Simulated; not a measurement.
# Heat capacity of KBr from its phonons

KBr in the cubic space group Fm3̄m, with a = 6.706 Å. The phonons behind the curve were computed with PBE by linear response on a 4 × 4 × 4 mesh of wavevectors (a plane-wave cutoff of 420 eV and 8 × 8 × 8 k-points), at the computed lattice constants.

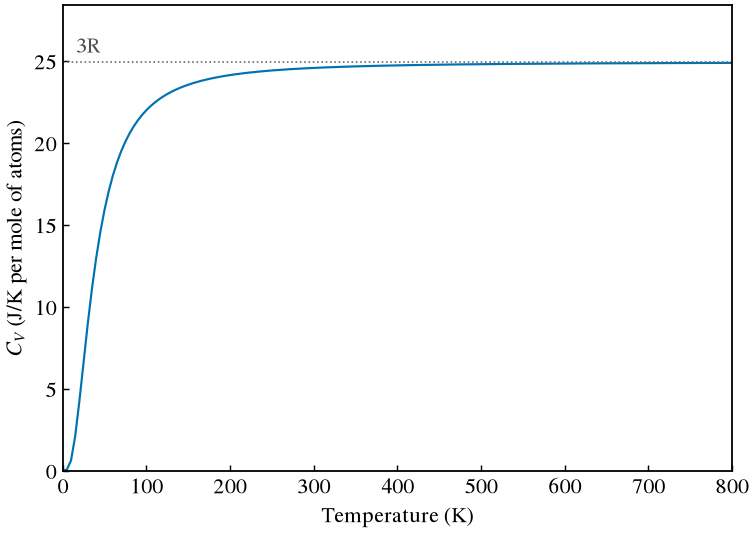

At 300 K the heat capacity is 24.6 J/K per mole of atoms, 99 % of the classical 3R = 24.9. Half of 3R is reached at 39 K and 90 % at 110 K. The highest phonon frequency is 151 cm⁻¹, which corresponds to 218 K: far below that temperature the stiffest modes are hardly excited. All of this is harmonic, at constant volume.

The run (DFPT phonons, PBE, KBr, 2 atoms, k-mesh 8×8×8, cutoff 420 eV, q-mesh 4×4×4) took 2.6 min on 2 threads of Arm Neoverse V2, shared host.
